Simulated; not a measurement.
# Moving the knobs of a GW run on NaNbO3 (R-3)

Aim: change settings of a G0W0 run on NaNbO3 (R-3) and see what moves.

Program: an electronic-structure code. Level of theory: G0W0 on LDA, plane waves, PAW. Results are calculated unless marked as measured.

## Step 1: The structure

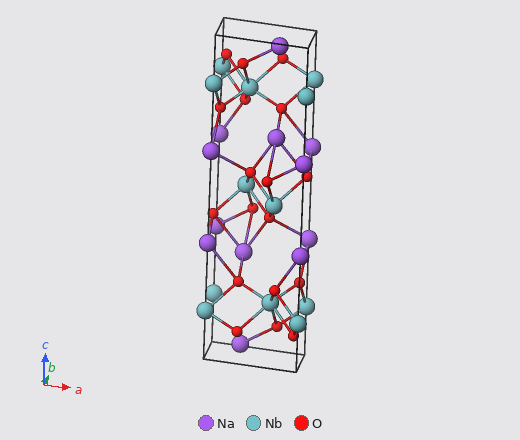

The starting structure, seen slightly off an axis (sodium purple, niobium teal, oxygen red). This picture shows the conventional cell, with its axes. Bonds to atoms that aren't drawn are left out. Some periodic images of atoms are drawn too.

Geometry: measured cell, ions relaxed with LDA. The runs that relaxed it are not among those shown. The default PAW set here is soft_2. Its files were made with PBE.

## Step 2: The base run: 4×4×4 mesh, 326 empty bands, screening to 108 eV

Now the one-shot GW correction: screening in the RPA, then the self-energy of the levels asked for.

input.yaml reads:

```yaml
crystal:
  lattice:
    - [2.6675, 1.5400818431, 5.2036666667]
    - [-2.6675, 1.5400818431, 5.2036666667]
    - [0.0, -3.0801636861, 5.2036666667]
  atoms:
    - { symbol: Na, position: [0.3582440726, 0.3582440726, 0.3582440726] }
    - { symbol: Na, position: [0.6417559274, 0.6417559274, 0.6417559274] }
    - { symbol: Nb, position: [0.149572231, 0.149572231, 0.149572231] }
    - { symbol: Nb, position: [0.850427769, 0.850427769, 0.850427769] }
    - { symbol: O, position: [0.5598637174, 0.9713129731, 0.1832226027] }
    - { symbol: O, position: [0.1832226027, 0.5598637174, 0.9713129731] }
    - { symbol: O, position: [0.9713129731, 0.1832226027, 0.5598637174] }
    - { symbol: O, position: [0.4401362826, 0.0286870269, 0.8167773973] }
    - { symbol: O, position: [0.8167773973, 0.4401362826, 0.0286870269] }
    - { symbol: O, position: [0.0286870269, 0.8167773973, 0.4401362826] }
kpoints:
  mp_grid: { grid: [4, 4, 4] }
hamiltonian:
  xc: lda
scf:
  occupations: { method: fixed }
gw:
  n_empty_bands: 326
  ecut_chi: 108
  qp_bands: [v3, c3]
  qp_kpoints: band_edges
  screening: { model: contour_deformation }
```

The run is started by

```
> dft run input.yaml --threads 3 --pin off --max-ram 92160MiB --backend cuda --events-out ev --progress --plain --runs-dir out --devices 1 --max-vram 13GiB
```

Numbers of over 12 decimals in the logs are rounded to 6 here.

The program printed:

```text
GPUs: using 1 of 1 available (devices: 1).
Engine: dft, x86_64-unknown-linux-gnu
Pseudopotentials: kind: paw
Pseudopotential: Na, paw, valence charge 9, recommended cutoff 420 eV (normal), Na.paw
Pseudopotential: Nb, paw, valence charge 13, recommended cutoff 420 eV (normal), Nb.paw
Pseudopotential: O, paw, valence charge 6, recommended cutoff 420 eV (normal), O.paw
Functional definition: SPW92
  exchange = slater_x
  correlation = pw_c
device memory: the entry about to start is reckoned to put 3.5 GiB on a device that reports 55.7 GiB free (of which the cap on the GPU budget leaves the run 13.0 GiB)
GPU FFT provider: cuFFT
GPU libraries: cuBLAS 13.8.2, cuFFT 12.4.0, cuSOLVER 12.3.4
Crystal: 10 atoms, lattice volume = 128.265 Å³
Basis set: ecut = 420 eV, 2489 PW (Γ)
Bands: 50, of which v1, the nominal top of the filled ones, is band 40 counted from 1 (39 counted from 0)
Symmetry: 6 space group operations
Space group: R-3 (ITA 148), of the structure as read, at distance tolerance 5.0e-5 Å
k-points: 14 of 64
Non-local potential: Na, projectors of the file, l = 0: 3, l = 1: 2, l = 2: 1
Non-local potential: Nb, projectors of the file, l = 0: 3, l = 1: 2, l = 2: 2, l = 3: 1
Non-local potential: O, projectors of the file, l = 0: 2, l = 1: 2, l = 2: 1
PAW form: soft (Blöchl's): semilocal exchange-correlation on the pseudo side does not see the compensation charge
PAW frozen core: Na, regenerated for the run's functional, and the local potential with it (the file was generated under x = pbe(κ = 0.804, μ = 0.219515), c = pbe(β = 0.066725))
PAW frozen core: Nb, regenerated for the run's functional, and the local potential with it (the file was generated under x = pbe(κ = 0.804, μ = 0.219515), c = pbe(β = 0.066725))
PAW frozen core: O, regenerated for the run's functional, and the local potential with it (the file was generated under x = pbe(κ = 0.804, μ = 0.219515), c = pbe(β = 0.066725))
PAW one-centre angular grid: Na, 110 points (default); XC on 64 Gauss nodes
PAW one-centre angular grid: Nb, 590 points (default); XC on 64 Gauss nodes
PAW one-centre angular grid: O, 110 points (default); XC on 64 Gauss nodes
Initial density: superposition of atomic densities (neutral atoms: chi_scale 0, normalization atom), corrected by the library's trained network
Initial wavefunctions: pseudopotential atomic-orbital guess
GPU buffer pool allocated for 91125 grid points (all kernels)
GPU transforms: local potential and band sums: pruned to the plane-wave sphere, on 45×45×45
Functional: x = slater, c = lda
SCF iter   1: F=—  HF=-15160.517853 eV  |F-HF|=—  |Δ(HF+E_count)|=         —  Δρ=1.88e-2  dr2=4.06e-1  ethr=1.77e-3  ⟨swp⟩=5.0  Hψ=2379  notcnv=0  defer=108
[...]
NSCF: frozen V_eff on 1 k-points
SCF converged after 7 iterations
Free energy (F): -15160.417861 eV
Harris-Foulkes:  -15160.417861 eV  (|F-HF|=4.34e-9)
Internal energy: -15160.417861 eV  (E = F + TS)
E sigma→0 (E₀):  -15160.417861 eV
Fermi energy:    5.516099 eV
--- Per-component energies (eV) ---
  E_band       = -816.337478
  E_kinetic    = 2077.824492
  E_local      = -6810.773321  (includes V_loc(G=0)·N_el)
  E_nonlocal   = 770.935058
  E_hartree    = 2374.898247
  E_xc         = -861.249282
  E_vxc        = -1085.263614  (∫ρ·V_xc dr)
  E_paw        = -7298.687437  (= ΣΔE_a)
  E_vpaw       = -518.869938  (= ΣTr[D̂ρ^β])
  E_aug_tail   = 0.014990  (compensation charges beyond the density's cutoff)
  E_ewald      = -5415.095306
  E_core_change = 1.714698  (= ΣΔE_core)
  E_smearing   = -0.000000  (= −TS)
  E_closure    = 0.000000  (closes the sum)
  Σ components = -15160.417861   (vs F -15160.417861, Δ=0.00e0)
--- Band table (eV; the first three rows and the last of 14) ---
  k-point 0: bands = [... 36 lower, 5.1226, 5.3739, 5.3739, 5.4291, 10.1656, 10.1669, 10.5516, 10.5516, ... 6 higher]
  k-point 1: bands = [... 36 lower, 5.1082, 5.2212, 5.3976, 5.4650, 9.9043, 10.0251, 10.3304, 10.4863, ... 6 higher]
  k-point 2: bands = [... 36 lower, 5.1385, 5.2407, 5.3858, 5.5123, 9.7072, 9.9797, 10.1539, 10.4662, ... 6 higher]
  k-point 13: bands = [... 36 lower, 5.1398, 5.4091, 5.4153, 5.4153, 9.9622, 10.4435, 10.5495, 10.5495, ... 6 higher]
--- G₀W₀: contour deformation, 6 samples at zero and on the imaginary axis and 1 off it, 64 q-points, 326 empty bands' worth ---
  eigenvalues of the whole cell's RPA ε∞ on this k-mesh (on a slab, of 1 + 4πα/V) = 2.8425, 4.4275, 4.4275; static W/v taken at q = 0 is 0.254362
  bands read: the sum over 366 bands ends inside a degenerate multiplet in 1 slot, whose members it reads at an even weight; the widest, k=0: bands 366 to 367 (counted from 1) at 1/2 each
  gw.qp_kpoints: band_edges: 14 of 14 stored k-points solved, in 1 pass; an edge of the gap read off the rows below is read off those points alone
    ik  band        ε_KS         Σx   Σc(E_QP)       V_xc       Z   E_QP_lin       E_QP  E_QP is
     0    38      5.3739   -25.9050     4.4734   -20.9729  0.7433     4.9119     4.9152  root
     0    39      5.3739   -25.9050     4.4734   -20.9729  0.7433     4.9119     4.9152  root
     0    40      5.4291   -25.6346     4.4361   -20.7493  0.7403     4.9766     4.9798  root
     0    41     10.1656   -13.7563    -5.2706   -20.5836  0.7705    11.7626    11.7222  root
     0    42     10.1669   -13.3484    -4.9475   -19.8007  0.7719    11.7081    11.6717  root
     0    43     10.5516   -14.6179    -4.9461   -21.1536  0.7640    12.1837    12.1412  root
     1    38      5.2212   -25.2843     4.4665   -20.3255  0.7400     4.7248     4.7288  root
     1    39      5.3976   -25.7219     4.4517   -20.8107  0.7421     4.9348     4.9381  root
[...]
13    40      5.4153   -25.9956     4.4658   -21.0775  0.7440     4.9599     4.9631  root
    13    41      9.9622   -13.2855    -5.1949   -20.0063  0.7765    11.5246    11.4881  root
    13    42     10.4435   -13.8498    -5.0482   -20.4197  0.7659    12.0054    11.9652  root
    13    43     10.5495   -14.6979    -4.9040   -21.1953  0.7639    12.1853    12.1429  root
```

Wall time 30 s (1 × NVIDIA H100 80GB HBM3 (shared by 6 runs) with 3 threads of AMD EPYC 7R13 (Zen 3), shared host); peak memory 1.5 GiB; 52 s of CPU time.

Numbers from this step:

```
bands summed                                 : 366
RPA ε∞ on this mesh (eigenvalues)            : 2.843, 4.427, 4.427
plane waves in the screening matrix          : 327
q-points in the mesh                         : 64
G0W0 gap on the mesh                         : 6.094 eV
k of the valence top                         : 0, -0.5, -0.5
k of the conduction bottom                   : 0, -0.5, -0.5
starting gap on the mesh                     : 4.129 eV
Z at the valence top                         : 0.7423
Z at the conduction bottom                   : 0.7810
least direct G0W0 gap on the computed points : 6.094 eV
```

The gap on the mesh goes from 4.13 eV to 6.09 eV, a correction of +1.96 eV. Between the two edge states, bare exchange in place of the xc potential would open the gap by 11.25 eV, and correlation takes back 9.29 eV.

## Step 3: Variant: norm-conserving files, smooth pair densities

This step: G0W0 on LDA, plane waves, norm-conserving pseudopotentials.

Edit input.yaml of step 2 so:

```diff
@@ -20,2 +20,3 @@
   xc: lda
+  pseudopotentials: { kind: nc }
 scf:
@@ -23,4 +24,4 @@
 gw:
-  n_empty_bands: 326
-  ecut_chi: 108
+  n_empty_bands: 208
+  ecut_chi: 80
   qp_bands: [v3, c3]
@@ -28 +29,2 @@
   screening: { model: contour_deformation }
+  pair_densities: pseudo
```

The program printed:

```text
GPUs: using 1 of 1 available (devices: 1).
[...]
GPU FFT provider: cuFFT
GPU libraries: cuBLAS 13.8.2, cuFFT 12.4.0, cuSOLVER 12.3.4
Crystal: 10 atoms, lattice volume = 128.265 Å³
Basis set: ecut = 1197.300995 eV, 12023 PW (Γ)
Bands: 50, of which v1, the nominal top of the filled ones, is band 40 counted from 1 (39 counted from 0)
[... 1 set-up line as in the run before ...]
[...]
k-points: 14 of 64
[...]
GPU buffer pool allocated for 373248 grid points (all kernels)
[...]
SCF iter   1: F=—  HF=-8587.134613 eV  |F-HF|=—  |Δ(HF+E_count)|=         —  Δρ=9.50e-2  dr2=1.14e1  ethr=3.10e-3  ⟨swp⟩=6.1  Hψ=2729  notcnv=0  defer=90
[...]
SCF iter   9: F=-8583.254684 eV  HF=-8583.254684 eV  |F-HF|=1.48e-9  |Δ(HF+E_count)|=   4.55e-8  Δρ=2.93e-6  dr2=8.38e-9  ethr=1.25e-10  ⟨swp⟩=12.2  Hψ=3211  notcnv=0
SCF 1 converged in 9 iterations: F = -8583.254684 eV  dr2 = 8.38e-9
[...]
NSCF: frozen V_eff on 14 k-points
[...]
G₀W₀ screening: q 1/14
[... further progress lines ...]
[...]
SCF converged after 9 iterations
Free energy (F): -8583.254684 eV
[...]
Internal energy: -8583.254684 eV  (E = F + TS)
E sigma→0 (E₀):  -8583.254684 eV
Fermi energy:    5.530140 eV
[...]
--- Band table (eV; the first three rows and the last of 14) ---
  k-point 0: bands = [... 36 lower, 5.1395, 5.3874, 5.3874, 5.4420, 10.1792, 10.1792, 10.5643, 10.5643, ... 6 higher]
  k-point 1: bands = [... 36 lower, 5.1259, 5.2365, 5.4114, 5.4780, 9.9179, 10.0383, 10.3441, 10.4995, ... 6 higher]
  k-point 2: bands = [... 36 lower, 5.1552, 5.2564, 5.3995, 5.5254, 9.7216, 9.9909, 10.1691, 10.4801, ... 6 higher]
  k-point 13: bands = [... 36 lower, 5.1569, 5.4239, 5.4286, 5.4286, 9.9769, 10.4559, 10.5622, 10.5622, ... 6 higher]
[...]
0    38      5.3874   -24.9600     4.7138   -19.6945  0.7463     4.8309     4.8358  root
     0    39      5.3874   -24.9600     4.7138   -19.6945  0.7463     4.8309     4.8358  root
     0    40      5.4420   -24.6521     4.6667   -19.4387  0.7435     4.8904     4.8952  root
     0    41     10.1792   -11.1304    -4.7882   -17.3509  0.7740    11.6446    11.6115  root
     0    42     10.1792   -11.1304    -4.7882   -17.3509  0.7740    11.6446    11.6115  root
     0    43     10.5643   -12.1978    -4.5977   -18.2851  0.7675    12.0906    12.0539  root
     1    38      5.2365   -24.3701     4.6897   -19.0934  0.7431     4.6437     4.6495  root
     1    39      5.4114   -24.7777     4.6855   -19.5381  0.7452     4.8523     4.8573  root
[...]
13    40      5.4286   -25.0267     4.7062   -19.7734  0.7470     4.8768     4.8815  root
    13    41      9.9769   -10.8145    -4.8795   -17.1185  0.7791    11.4327    11.4013  root
    13    42     10.4559   -11.4353    -4.7249   -17.5816  0.7687    11.9118    11.8773  root
    13    43     10.5622   -12.2904    -4.5553   -18.3389  0.7675    12.0920    12.0553  root
```

The job ended after 45 s (1 × NVIDIA H100 80GB HBM3 (shared by 6 runs) with 3 threads; peak memory 1.9 GiB; 75 s of CPU time).

The G0W0 gap on the mesh is 6.096 eV.

Against the base:

| setting | base | variant |
| --- | --- | --- |
| files | default PAW | norm-conserving |
| empty bands | 326 | 208 |
| screening cutoff (eV) | 108 | 80 |
| pair densities | - | pseudo |

| quantity | variant | base |
| --- | --- | --- |
| starting gap on the mesh | 4.130 | 4.129 |
| G0W0 gap on the mesh | 6.096 | 6.094 |
| least direct G0W0 gap on the computed points | 6.096 | 6.094 |
| Z at the valence top | 0.746 | 0.742 |
| Z at the conduction bottom | 0.784 | 0.781 |

## Step 4: What came out

| Item | Value |
| --- | --- |
| base | 6.09 eV, 30 s |
| norm-conserving files, smooth pair densities | 6.10 eV, 45 s |

Norm-conserving files, smooth pair densities: the gap moves by +0.002 eV (the plane-wave cutoff goes from 420 to 1197.3 eV). The variant differs from the base in files, empty bands, screening cutoff and pair densities together, so the change can't be laid to one of them. All runs here use a coarse mesh and modest cutoffs; they test settings and are not final values. The many-body steps are scalar-relativistic: spin-orbit coupling is not in them.

[Paths, hosts, dates, memory and timing lines, banners, echoed tables and standing remarks are left out of the program output.]

[Logs are printed without paths, hosts, clocks, repeated set-up lines and the standing remarks that a program may print on its own settings, such as how far it seeks lower states.]

[Runs of the session that timed out or met a known fault of the program may be left out.]

[Cells called generated may have been cut or substituted from an entry of the Crystallography Open Database or the Materials Project.]

[Hosts, paths, dates, database ids (printed as entryN), source tags and the programs' standing remarks are cut or masked in the printed files.]
